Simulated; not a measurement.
# Geometry relaxation of W3N (part 1 of 2)

W3N (slab, 4 atoms in the cell), computed with DFT PBE, scalar-relativistic, plane waves, PAW, PAW set soft_1, no spin polarisation.

The structure derives from an entry of the Crystallography Open Database. The input holds or restrains some coordinates. Forces given for the steps count only the free coordinates. Figures and captions count atoms from 1; the log counts them from 0 in places.

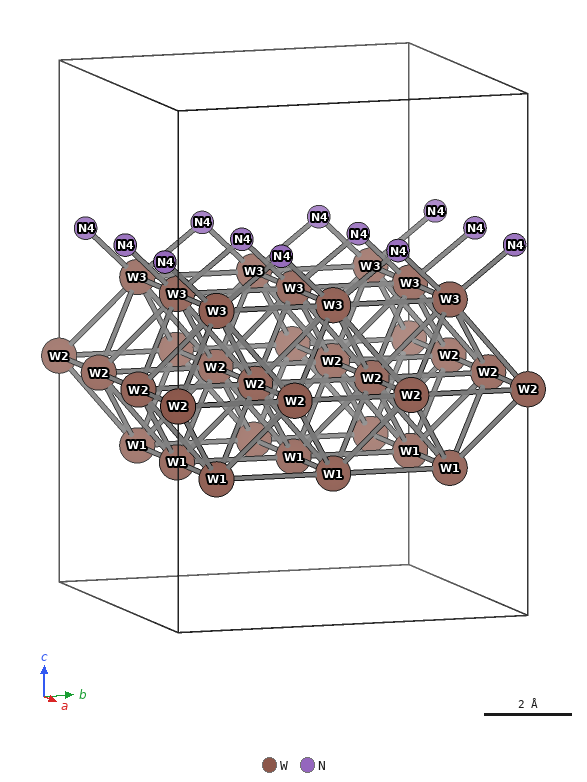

The starting structure (ball-and-stick view of the 3 × 3 repeat of the cell, with the vacuum cut short, seen slightly off an axis; atoms are numbered from 1 in the order of the input). An atom can appear more than once, as a periodic image.

**Input file**
```yaml
crystal:
  lattice:
    - [2.8547213223, 0.0, 0.0]
    - [0.0, 2.8547213223, 0.0]
    - [0.0, 0.0, 19.4446427381]
  atoms:
    - { symbol: W, position: [0.5, 0.5, 0.2057121879] }
    - { symbol: W, position: [0.0, 0.0, 0.3071172995] }
    - { symbol: W, position: [0.5, 0.5, 0.4085774599] }
    - { symbol: "N", position: [0.6666666667, 1.0, 0.47440536] }
basis:
  ecutwfc: 420
kpoints:
  mp_grid: { grid: [9, 9, 1] }
hamiltonian:
  xc: pbe
  pseudopotentials: { kind: paw, paw: { folder: soft_1 } }
scf:
  occupations: { method: gaussian, width: 0.1 }
output:
  forces: true
  eigenvalues: true
relax:
  adjacent_minimum: "off"
  f_tol: 0.025
  max_steps: 16
  constraints: [{ sites: [0, 1, 2] }, { sites: [3], fix: xy }]
efield:
  axis: 3
  dipole_correction: true
  ramp_width: 0.04
```

Hardware: 1 thread of Arm Neoverse V1, 24 GiB of memory available, shared host.

Command:
```bash
dft run input.yaml --threads 1 --pin off --max-ram 3072MiB --backend cpu --events-out ev --progress --plain --runs-dir out
```

**Output**
```
Engine: dft, aarch64-unknown-linux-gnu
Pseudopotentials: kind: paw
Pseudopotential: W, paw, valence charge 14, recommended cutoff 420 eV (normal), [file]
Pseudopotential: N, paw, valence charge 5, recommended cutoff 420 eV (normal), [file]
Functional definition: PBE
  parameter kappa = 0.804
  parameter beta = 0.06672455060314922
  exchange = pbe_x(kappa = kappa, mu = beta*pi^2/3)
  correlation = pbe_c(beta = beta)
Crystal: 4 atoms, lattice volume = 158.463 Å³
Basis set: ecut = 420 eV, 3117 PW (Γ), exchange–correlation on 40×40×270 points (8 copies of the dense FFT grid, shifted against one another)
Bands: 29, of which v1, the nominal top of the filled ones, is band 24 counted from 1 (23 counted from 0)
Symmetry: 2 space group operations
Space group: Pm (ITA 6), of the structure as read, at distance tolerance 5.4e-5 Å
k-points: 25 of 81 (time reversal used)
Non-local potential: W, projectors of the file, l = 0: 3, l = 1: 2, l = 2: 2, l = 3: 1
Non-local potential: N, projectors of the file, l = 0: 2, l = 1: 2, l = 2: 1
PAW form: soft (Blöchl's): semilocal exchange-correlation on the pseudo side does not see the compensation charge
PAW one-centre angular grid: W, 590 points (default); XC on 64 Gauss nodes
PAW one-centre angular grid: N, 110 points (default); XC on 64 Gauss nodes
Initial density: superposition of atomic densities (neutral atoms: chi_scale 0, normalization atom)
Initial wavefunctions: pseudopotential atomic-orbital guess
Functional: x = pbe(κ = 0.804, μ = 0.2195149727645171), c = pbe(β = 0.06672455060314922)
SCF iter   1: F=—  HF=-31540.600634 eV  |F-HF|=—  |Δ(HF+E_count)|=         —  Δρ=7.73e-2  dr2=4.42e1  ethr=3.10e-3  p=0.000 e·Å  D=2.58e-6 V/Å  ΔV_dip=-0.00 eV  dr2_dipole=1.65e1  V_vac-E_F(+/−)=7.33/7.33 eV  ⟨swp⟩=7.3  Hψ=3506  notcnv=0
efield: sawtooth ramp at fractional position 0.8201 (placed from the atoms, in the widest stretch of the axis that holds none; the zero of the levels goes with the place), width 0.0400; the density the first Hamiltonian is built on has a dipole p = 0.000 e·Å; the dipole correction subtracts the counter field D = 2.58e-6 V/Å, which shifts the + side's vacuum level by -0.00 eV against the − side's; the planar-averaged density in the ramp window peaks in size at 1.9e-6 e/Å³
preconditioner: auto → LDOS  [metal: Δε(μ)=0.012 eV  Ē_g=6.171 eV  σ=0.100 eV  W_gap=0.07  n_scr=24 (ndim 8)  ℏωp=14.1 eV  f_vac=0.553  D(μ)=3.80/eV (n_scr^D=12)  β→1.0]
SCF iter   2: F=—  HF=-31539.519023 eV  |F-HF|=—  |Δ(HF+E_count)|=    1.08e0  Δρ=7.39e-2  dr2=2.33e1  ethr=3.10e-3  p=-0.204 e·Å  D=-2.33e-1 V/Å  ΔV_dip=4.53 eV  dr2_dipole=8.19e0  V_vac-E_F(+/−)=7.68/3.15 eV  ⟨swp⟩=4.0  Hψ=2142  notcnv=0  defer=17
SCF iter   3: F=—  HF=-31537.475660 eV  |F-HF|=—  |Δ(HF+E_count)|=    2.04e0  Δρ=9.44e-3  dr2=3.91e-1  ethr=3.10e-3  p=-0.085 e·Å  D=-9.76e-2 V/Å  ΔV_dip=1.90 eV  dr2_dipole=9.10e-3  V_vac-E_F(+/−)=6.96/5.07 eV  ⟨swp⟩=3.3  Hψ=1895  notcnv=0  defer=11
SCF iter   4: F=—  HF=-31537.438589 eV  |F-HF|=—  |Δ(HF+E_count)|=   3.71e-2  Δρ=3.74e-3  dr2=3.60e-2  ethr=8.32e-4  p=-0.097 e·Å  D=-1.11e-1 V/Å  ΔV_dip=2.16 eV  dr2_dipole=2.74e-3  V_vac-E_F(+/−)=6.97/4.81 eV  ⟨swp⟩=2.4  Hψ=1093  notcnv=0  defer=11
SCF iter   5: F=—  HF=-31537.439621 eV  |F-HF|=—  |Δ(HF+E_count)|=   1.03e-3  Δρ=1.22e-3  dr2=4.41e-3  ethr=7.65e-5  p=-0.103 e·Å  D=-1.17e-1 V/Å  ΔV_dip=2.28 eV  dr2_dipole=6.13e-5  V_vac-E_F(+/−)=6.94/4.65 eV  ⟨swp⟩=2.4  Hψ=1039  notcnv=0  defer=11
SCF iter   6: F=—  HF=-31537.439288 eV  |F-HF|=—  |Δ(HF+E_count)|=   3.33e-4  Δρ=4.94e-4  dr2=4.32e-4  ethr=9.39e-6  p=-0.105 e·Å  D=-1.20e-1 V/Å  ΔV_dip=2.33 eV  dr2_dipole=6.69e-8  V_vac-E_F(+/−)=6.92/4.59 eV  ⟨swp⟩=2.9  Hψ=1466  notcnv=0  defer=11
SCF iter   7: F=—  HF=-31537.439385 eV  |F-HF|=—  |Δ(HF+E_count)|=   9.70e-5  Δρ=1.95e-4  dr2=9.85e-5  ethr=9.19e-7  p=-0.106 e·Å  D=-1.21e-1 V/Å  ΔV_dip=2.35 eV  dr2_dipole=8.41e-6  V_vac-E_F(+/−)=6.92/4.57 eV  ⟨swp⟩=2.4  Hψ=1183  notcnv=0  defer=11
SCF iter   8: F=-31537.439372 eV  HF=-31537.439373 eV  |F-HF|=8.71e-7  |Δ(HF+E_count)|=   1.21e-5  Δρ=6.05e-5  dr2=9.47e-6  ethr=3.32e-8  p=-0.106 e·Å  D=-1.22e-1 V/Å  ΔV_dip=2.36 eV  dr2_dipole=1.66e-8  V_vac-E_F(+/−)=6.92/4.56 eV  ⟨swp⟩=9.5  Hψ=4374  notcnv=0
SCF 1 converged in 8 iterations: F = -31537.439372 eV  dr2 = 9.47e-6
  greatest PAW one-centre occupation: 0.999 electrons in one spin orbital (limit 2), on the W atom at site 2 (counted from 0), in its partial waves of l = 0
relax step   1: F+E_penalty+E_count = -31537.43937229 eV  Δ(F+E_penalty+E_count) = +0.000e0 eV  max|allowed force component| = 2.556e0 eV/Å  Δτ_max = 0.0000 Å  (8 SCF iters, dr2 threshold 1.56e-5 eV, accepted)
Initial density: handed on by an earlier stage of this run
Initial wavefunctions: those handed on with the density
iter 1 solved again at ethr=2.69e-4 eV; its pass at ethr=3.10e-3 eV (dr2=1.26e-1 eV) is discarded
SCF iter   1: F=—  HF=-31537.663964 eV  |F-HF|=—  |Δ(HF+E_count)|=         —  Δρ=8.90e-3  dr2=1.33e-1  ethr=2.69e-4  p=-0.106 e·Å  D=-1.22e-1 V/Å  ΔV_dip=2.36 eV  dr2_dipole=4.10e-3  V_vac-E_F(+/−)=6.93/4.57 eV  ⟨swp⟩=2.0  Hψ=2930  notcnv=0  defer=15
efield: sawtooth ramp at fractional position 0.8201 (handed on by an earlier solve), width 0.0400; the density the first Hamiltonian is built on has a dipole p = -0.106 e·Å; the dipole correction subtracts the counter field D = -1.22e-1 V/Å, which shifts the + side's vacuum level by +2.36 eV against the − side's; the planar-averaged density in the ramp window peaks in size at 2.5e-6 e/Å³
preconditioner: auto → LDOS  [metal: Δε(μ)=0.033 eV  Ē_g=5.631 eV  σ=0.100 eV  W_gap=0.19  n_scr=24 (ndim 8)  ℏωp=14.1 eV  f_vac=0.567  D(μ)=4.58/eV (n_scr^D=26)  β→1.0]
SCF iter   2: F=—  HF=-31537.639562 eV  |F-HF|=—  |Δ(HF+E_count)|=   2.44e-2  Δρ=3.68e-3  dr2=1.67e-2  ethr=2.69e-4  p=-0.084 e·Å  D=-9.55e-2 V/Å  ΔV_dip=1.86 eV  dr2_dipole=1.59e-5  V_vac-E_F(+/−)=6.43/4.58 eV  ⟨swp⟩=2.4  Hψ=1132  notcnv=0  defer=15
SCF iter   3: F=—  HF=-31537.635859 eV  |F-HF|=—  |Δ(HF+E_count)|=   3.70e-3  Δρ=6.56e-4  dr2=9.05e-4  ethr=3.56e-5  p=-0.090 e·Å  D=-1.03e-1 V/Å  ΔV_dip=2.01 eV  dr2_dipole=1.66e-6  V_vac-E_F(+/−)=6.58/4.58 eV  ⟨swp⟩=2.6  Hψ=1189  notcnv=0  defer=15
SCF iter   4: F=—  HF=-31537.635752 eV  |F-HF|=—  |Δ(HF+E_count)|=   1.07e-4  Δρ=1.56e-4  dr2=8.94e-5  ethr=1.93e-6  p=-0.090 e·Å  D=-1.02e-1 V/Å  ΔV_dip=1.99 eV  dr2_dipole=1.91e-6  V_vac-E_F(+/−)=6.57/4.58 eV  ⟨swp⟩=3.0  Hψ=1168  notcnv=0  defer=15
SCF iter   5: F=-31537.635762 eV  HF=-31537.635765 eV  |F-HF|=3.02e-6  |Δ(HF+E_count)|=   1.29e-5  Δρ=4.76e-5  dr2=6.39e-6  ethr=1.90e-7  p=-0.090 e·Å  D=-1.02e-1 V/Å  ΔV_dip=1.99 eV  dr2_dipole=1.01e-7  V_vac-E_F(+/−)=6.57/4.58 eV  ⟨swp⟩=10.8  Hψ=3527  notcnv=0
SCF 2 converged in 5 iterations: F = -31537.635762 eV  dr2 = 6.39e-6
relax step   2: F+E_penalty+E_count = -31537.63576195 eV  Δ(F+E_penalty+E_count) = -1.964e-1 eV  max|allowed force component| = 6.137e-1 eV/Å  Δτ_max = 0.1198 Å  (5 SCF iters, dr2 threshold 1.00e-4 eV, accepted)
SCF iter   1: F=—  HF=-31537.648071 eV  |F-HF|=—  |Δ(HF+E_count)|=         —  Δρ=2.43e-3  dr2=8.41e-3  ethr=2.32e-4  p=-0.090 e·Å  D=-1.02e-1 V/Å  ΔV_dip=1.99 eV  dr2_dipole=5.69e-6  V_vac-E_F(+/−)=6.57/4.58 eV  ⟨swp⟩=2.6  Hψ=1553  notcnv=0  defer=16
efield: sawtooth ramp at fractional position 0.8201 (handed on by an earlier solve), width 0.0400; the density the first Hamiltonian is built on has a dipole p = -0.090 e·Å; the dipole correction subtracts the counter field D = -1.02e-1 V/Å, which shifts the + side's vacuum level by +1.99 eV against the − side's; the planar-averaged density in the ramp window peaks in size at 3.5e-6 e/Å³
preconditioner: auto → LDOS  [metal: Δε(μ)=0.045 eV  Ē_g=5.674 eV  σ=0.100 eV  W_gap=0.25  n_scr=24 (ndim 8)  ℏωp=14.1 eV  f_vac=0.568  D(μ)=4.65/eV (n_scr^D=34)  β→1.0]
SCF iter   2: F=—  HF=-31537.645746 eV  |F-HF|=—  |Δ(HF+E_count)|=   2.33e-3  Δρ=1.08e-3  dr2=1.56e-3  ethr=1.79e-5  p=-0.082 e·Å  D=-9.41e-2 V/Å  ΔV_dip=1.83 eV  dr2_dipole=1.13e-5  V_vac-E_F(+/−)=6.42/4.59 eV  ⟨swp⟩=3.0  Hψ=1348  notcnv=0  defer=16
SCF iter   3: F=—  HF=-31537.645385 eV  |F-HF|=—  |Δ(HF+E_count)|=   3.61e-4  Δρ=1.88e-4  dr2=7.24e-5  ethr=3.32e-6  p=-0.084 e·Å  D=-9.63e-2 V/Å  ΔV_dip=1.87 eV  dr2_dipole=2.06e-7  V_vac-E_F(+/−)=6.46/4.59 eV  ⟨swp⟩=3.1  Hψ=1365  notcnv=0  defer=16
SCF iter   4: F=-31537.645386 eV  HF=-31537.645390 eV  |F-HF|=4.23e-6  |Δ(HF+E_count)|=   4.54e-6  Δρ=6.08e-5  dr2=9.70e-6  ethr=5.01e-8  p=-0.084 e·Å  D=-9.59e-2 V/Å  ΔV_dip=1.87 eV  dr2_dipole=2.93e-8  V_vac-E_F(+/−)=6.45/4.59 eV  ⟨swp⟩=11.2  Hψ=3904  notcnv=0
SCF 3 converged in 4 iterations: F = -31537.645386 eV  dr2 = 9.70e-6
relax step   3: F+E_penalty+E_count = -31537.64538567 eV  Δ(F+E_penalty+E_count) = -9.624e-3 eV  max|allowed force component| = 5.756e-2 eV/Å  Δτ_max = 0.0343 Å  (4 SCF iters, dr2 threshold 2.35e-5 eV, accepted)
SCF iter   1: F=—  HF=-31537.645481 eV  |F-HF|=—  |Δ(HF+E_count)|=         —  Δρ=1.93e-4  dr2=4.78e-5  ethr=1.37e-6  p=-0.084 e·Å  D=-9.59e-2 V/Å  ΔV_dip=1.87 eV  dr2_dipole=1.75e-7  V_vac-E_F(+/−)=6.45/4.59 eV  ⟨swp⟩=2.0  Hψ=1405  notcnv=0
efield: sawtooth ramp at fractional position 0.8201 (handed on by an earlier solve), width 0.0400; the density the first Hamiltonian is built on has a dipole p = -0.084 e·Å; the dipole correction subtracts the counter field D = -9.59e-2 V/Å, which shifts the + side's vacuum level by +1.87 eV against the − side's; the planar-averaged density in the ramp window peaks in size at 3.8e-6 e/Å³
preconditioner: auto → LDOS  [metal: Δε(μ)=0.042 eV  Ē_g=5.664 eV  σ=0.100 eV  W_gap=0.23  n_scr=24 (ndim 8)  ℏωp=14.1 eV  f_vac=0.568  D(μ)=4.68/eV (n_scr^D=34)  β→1.0]
SCF iter   2: F=—  HF=-31537.645482 eV  |F-HF|=—  |Δ(HF+E_count)|=   1.07e-6  Δρ=9.76e-5  dr2=1.71e-5  ethr=1.02e-7  p=-0.085 e·Å  D=-9.65e-2 V/Å  ΔV_dip=1.88 eV  dr2_dipole=1.25e-8  V_vac-E_F(+/−)=6.46/4.59 eV  ⟨swp⟩=3.3  Hψ=1541  notcnv=0
SCF iter   3: F=—  HF=-31537.645479 eV  |F-HF|=—  |Δ(HF+E_count)|=   3.20e-6  Δρ=1.38e-5  dr2=4.22e-7  ethr=3.65e-8  p=-0.084 e·Å  D=-9.64e-2 V/Å  ΔV_dip=1.87 eV  dr2_dipole=8.41e-10  V_vac-E_F(+/−)=6.46/4.59 eV  ⟨swp⟩=2.6  Hψ=1271  notcnv=0
SCF iter   4: F=-31537.645479 eV  HF=-31537.645479 eV  |F-HF|=3.17e-8  |Δ(HF+E_count)|=   1.66e-7  Δρ=3.39e-6  dr2=3.02e-8  ethr=2.13e-10  p=-0.084 e·Å  D=-9.64e-2 V/Å  ΔV_dip=1.87 eV  dr2_dipole=5.94e-9  V_vac-E_F(+/−)=6.46/4.59 eV  ⟨swp⟩=8.8  Hψ=3592  notcnv=0
SCF 4 converged in 4 iterations: F = -31537.645479 eV  dr2 = 3.02e-8
relax step   4: F+E_penalty+E_count = -31537.64547902 eV  Δ(F+E_penalty+E_count) = -9.336e-5 eV  max|allowed force component| = 1.376e-3 eV/Å  Δτ_max = 0.0030 Å  (4 SCF iters, accepted)
```

Run time: the PBE relaxation behind this (4 atoms in its input) took 48 s on one thread of Arm Neoverse V1. The machine was shared with other jobs. The program was a development build.
